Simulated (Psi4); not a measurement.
# H2O2 (SMILES OO) at CCSD/def2-SVP (sweep point 3)

What is the vertical ionisation energy of H2O2 at CCSD/def2-SVP (sweep point 3)? 

Program for the calculation: Psi4 1.11.

4 further runs of the same task are left out: 4 set aside as unsound or not needed.

**What is known from experiment.**

Hydrogen peroxide is a twisted chain in which a single O–O bond joins two hydroxyl groups turned out of a common plane. In the gas the O–O bond is 1.4518 ± 0.0006 Å long and the O–H bond 0.962 ± 0.001 Å, with an H–O–O angle of 100.0 ± 0.1° and a dihedral angle of 113.7 ± 0.2° [2]. These are equilibrium parameters, fitted to the rotational constants of HOOH, HOOD and DOOD after coupled-cluster corrections for vibration [2]. They can be compared directly with a computed minimum, though they are not wholly independent of theory.

The measured rotational constants describe the vibrating molecule. For the ground state of HOOH, A, B and C are 301730.35, 26168.41 and 25158.11 MHz, and for DOOD 165084.51, 23328.73 and 22018.50 MHz, all quoted from earlier work [2]. Vibrational averaging places them below the constants of the static equilibrium structure, so a calculation at the minimum should give larger ones.

The two hydroxyl groups can also tunnel through the trans barrier between mirror-image forms, which splits the ground state. In HOOD, studied by submillimetre and far-infrared spectroscopy in a flowing gas of mixed isotopologues at room temperature, the splitting is 173461.54 ± 0.02 MHz [2], or roughly 6 cm⁻¹. The fit includes interaction between the two sublevels and gives each its own constants: A, B and C are 212836.71, 24848.38 and 23397.99 MHz in the lower, and 212665.34, 24812.97 and 23447.92 MHz in the upper, with fit uncertainties below 0.1 MHz [2]. A static calculation has no such splitting; it appears only when the torsional motion is solved on the potential. It also depends strongly on isotope, and in HOOH is roughly twice as large.

The infrared bands belong to H₂O₂ in ices and are doubtful as frequencies of the free molecule. After electron-irradiated water ice had been warmed to 170 K and most of the water had sublimed, the residue showed the asymmetric bend at 1389 cm⁻¹, the symmetric bend at 1454 cm⁻¹ and their combination at 2848 cm⁻¹ [3]. In the crystalline water ice at 12 K the combination band lay at 2851 ± 2 cm⁻¹ and was about 45 cm⁻¹ wide [3]. Hydrogen bonding stiffens the bends, the asymmetric one most, and so puts them well above their gas-phase positions. H₂¹⁸O₂, formed at 10 K in an ice grown from acetylene, ¹⁸O₂ and hydrogen atoms, absorbed at 832 and 1384 cm⁻¹ in reflection–absorption spectra [1]; the lower band is probably the O–O stretch.

Sources

[1] "Formation of complex molecules in translucent clouds: Acetaldehyde, vinyl alcohol, ketene, and ethanol via nonenergetic processing of C2H2 ice" (2020, arXiv:2002.06971)
[2] "Accidental Interaction in the Torsional Spectrum of Singly Deuterated Hydrogen Peroxide HOOD" (2021, arXiv:2105.09186)
[3] "Formation of Hydrogen, Oxygen, and Hydrogen Peroxide in Electron Irradiated Crystalline Water Ice" (2005, arXiv:astro-ph/0511548)

This is context; the session makes no direct comparison.

**1. The molecule**

H2O2 has 4 atoms, charge 0, and is taken as a singlet. SMILES: `OO`. Geometry: relaxed at PBE0-D4/def2-TZVP.

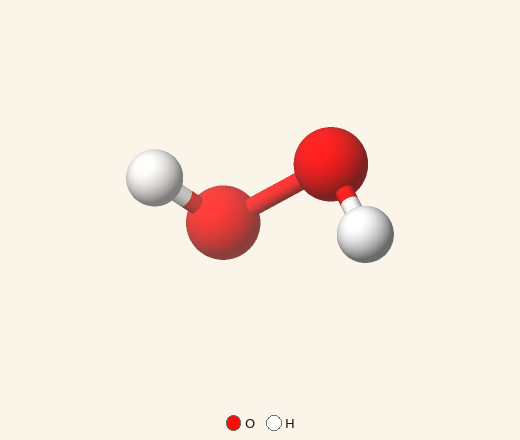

The structure, seen from a chosen angle (oxygen red, hydrogen white).

**2. The energy at CCSD/def2-SVP (sweep point 3)**

h2o2.py reads:

```python
import psi4

psi4.set_memory(1600000000)
psi4.set_num_threads(1)
psi4.core.set_output_file('psi4.out', False)

geom = psi4.geometry("""
O     -0.486800    -0.581100     0.030600
O      0.048300     0.728400     0.206900
H      0.186400    -1.117000     0.467400
H      0.252100     0.969800    -0.704900
units angstrom
symmetry c1
""")

psi4.set_options({
    'basis': 'def2-SVP',
    'puream': True,
    'scf_type': 'pk',
    'num_frozen_docc': 2,
    'd_convergence': 0.0001,
    'e_convergence': 0.0001,
})

e_tot, wfn = psi4.energy("ccsd", molecule=geom, return_wfn=True)
print(f'total energy {e_tot:.8f} hartree = {e_tot * 27.211386:.5f} eV')
```

Run with:

```sh
$ python h2o2.py
```

psi4.out:

```text
[...]
  Running in c1 symmetry.
[...]
  Nuclear repulsion =   37.283118773714371
[...]
  Multiplicity = 1
[...]
  Nalpha       = 9
  Nbeta        = 9
[...]
    Number of basis functions: 38
[...]
   @RHF iter   1:  -150.60642377110193   -7.07712e-01   8.02928e-03 DIIS/ADIIS
[...]
   @RHF iter   5:  -150.65095659907092   -3.80799e-05   3.26678e-05 DIIS
[...]
    Orbital Energies [Eh]
    ---------------------
    Doubly Occupied:
       1A    -20.616651     2A    -20.616458     3A     -1.463781
       4A     -1.184488     5A     -0.716285     6A     -0.707032
       7A     -0.611583     8A     -0.511003     9A     -0.478495
[...]
  @RHF Final Energy:  -150.65095659907092
   => Energetics <=
    Nuclear Repulsion Energy =             37.2831187737143708
    One-Electron Energy =                -282.0573668469275503
    Two-Electron Energy =                  94.1232914741422917
    Total Energy =                       -150.6509565990708950
[...]
 Multipole Moments:
 ------------------------------------------------------------------------------------
     Multipole            Electronic (a.u.)      Nuclear  (a.u.)        Total (a.u.)
 ------------------------------------------------------------------------------------
 L = 1.  Multiply by 2.5417464519 to convert [e a0] to [Debye]
 Dipole X            :         -0.1028511            0.7731780            0.6703269
 Dipole Y            :          0.0345620           -0.2596362           -0.2250741
 Dipole Z            :          0.0557229           -0.4187680           -0.3630451
 Magnitude           :                                                    0.7948574
[...]
      * MP2 total energy                      = -151.034287168533865
[...]
      * CCSD total energy                     = -151.048910164305255
```

The script printed:

```text
total energy -151.04891016 hartree = -4110.25020 eV
```

Wall time 1.8 s (1 thread of Intel Xeon 6975P-C (Granite Rapids), shared host); peak memory 0.2 GiB.

**3. The doublet cation at the same level**

job.py reads:

```python
import psi4

psi4.set_memory(1600000000)
psi4.set_num_threads(1)
psi4.core.set_output_file('psi4.out', False)

m = psi4.geometry("""
1 2
O     -0.486800    -0.581100     0.030600
O      0.048300     0.728400     0.206900
H      0.186400    -1.117000     0.467400
H      0.252100     0.969800    -0.704900
units angstrom
symmetry c1
""")

psi4.set_options({
    'basis': 'def2-SVP',
    'reference': 'uhf',
    'puream': True,
    'scf_type': 'pk',
    'num_frozen_docc': 2,
    'd_convergence': 0.0001,
    'e_convergence': 0.0001,
    'maxiter': 150,
})

e, wfn = psi4.energy("ccsd", return_wfn=True)
print('E =', round(e, 9))
```

Run with:

```sh
$ python job.py
```

psi4.out:

```text
[...]
  Running in c1 symmetry.
[...]
  Nuclear repulsion =   37.283118773714371
[...]
  Multiplicity = 2
[...]
  Nalpha       = 9
  Nbeta        = 8
[...]
    Number of basis functions: 38
[...]
   @UHF iter   1:  -150.17136840639549   -2.72657e-01   9.57971e-03 DIIS/ADIIS
[...]
   @UHF iter   6:  -150.23568403630975   -2.49421e-05   3.85855e-05 DIIS
[...]
   @S^2 Observed:                7.666779113E-01
[...]
    Orbital Energies [Eh]
    ---------------------
    Alpha Occupied:
       1A    -21.095684     2A    -21.095466     3A     -1.921470
       4A     -1.638111     5A     -1.169725     6A     -1.134290
       7A     -1.064120     8A     -0.976762     9A     -0.949238
    Alpha Virtual:
      10A     -0.149997    11A     -0.098987    12A     -0.041263
      13A      0.480215    14A      0.481769    15A      0.716251
      16A      0.752702    17A      0.807862    18A      0.836755
      19A      0.895247    20A      0.915848    21A      1.076249
      22A      1.151920    23A      1.230696    24A      1.270897
      25A      1.412251    26A      1.578682    27A      2.132678
[...]
  @UHF Final Energy:  -150.23568403630975
   => Energetics <=
    Nuclear Repulsion Energy =             37.2831187737143708
    One-Electron Energy =                -274.4953244071613767
    Two-Electron Energy =                  86.9765215971372641
    Total Energy =                       -150.2356840363097490
  UHF NO Occupations:
  HONO-2 :    7  A 1.9990630
  HONO-1 :    8  A 1.9933523
[...]
 Multipole Moments:
 ------------------------------------------------------------------------------------
     Multipole            Electronic (a.u.)      Nuclear  (a.u.)        Total (a.u.)
 ------------------------------------------------------------------------------------
 L = 1.  Multiply by 2.5417464519 to convert [e a0] to [Debye]
 Dipole X            :         -0.0633917            0.7731780            0.7097863
 Dipole Y            :          0.0213112           -0.2596362           -0.2383249
 Dipole Z            :          0.0343528           -0.4187680           -0.3844152
 Magnitude           :                                                    0.8416474
[...]
      * MP2 total energy                      = -150.629557120286080
[...]
      * CCSD total energy                     = -150.635849931378488
```

Standard output:

```text
E = -150.635849931
```

It took 2.6 s on 1 thread of Intel Xeon 6975P-C (Granite Rapids), shared host; peak memory 0.2 GiB.

**4. Summary of results**

Level: CCSD/def2-SVP (sweep point 3), 2 core orbitals frozen.

```
                                                                  quantity          value
                                                singlet H2O2: total energy  -151.04891 Eh
                         singlet H2O2: HOMO energy (Hartree–Fock orbitals)      -13.02 eV
                         singlet H2O2: LUMO energy (Hartree–Fock orbitals)        4.91 eV
                       singlet H2O2: HOMO–LUMO gap (Hartree–Fock orbitals)       17.93 eV
                 singlet H2O2: correlation energy (2 core orbitals frozen)     -398.0 mEh
                                               singlet H2O2: T1 diagnostic          0.009
                                              doublet cation: total energy  -150.63585 Eh
doublet cation: HOMO energy (Hartree–Fock orbitals) (highest over α and β)      -22.25 eV
 doublet cation: LUMO energy (Hartree–Fock orbitals) (lowest over α and β)       -9.75 eV
               doublet cation: correlation energy (2 core orbitals frozen)     -400.2 mEh
                         doublet cation: ⟨S²⟩ of the reference determinant          0.767
                                             doublet cation: T1 diagnostic          0.023
                        vertical ionisation energy (to the doublet cation)      11.240 eV
```

**Reading.** The vertical ionisation energy comes to 11.24 eV (1084 kJ/mol).
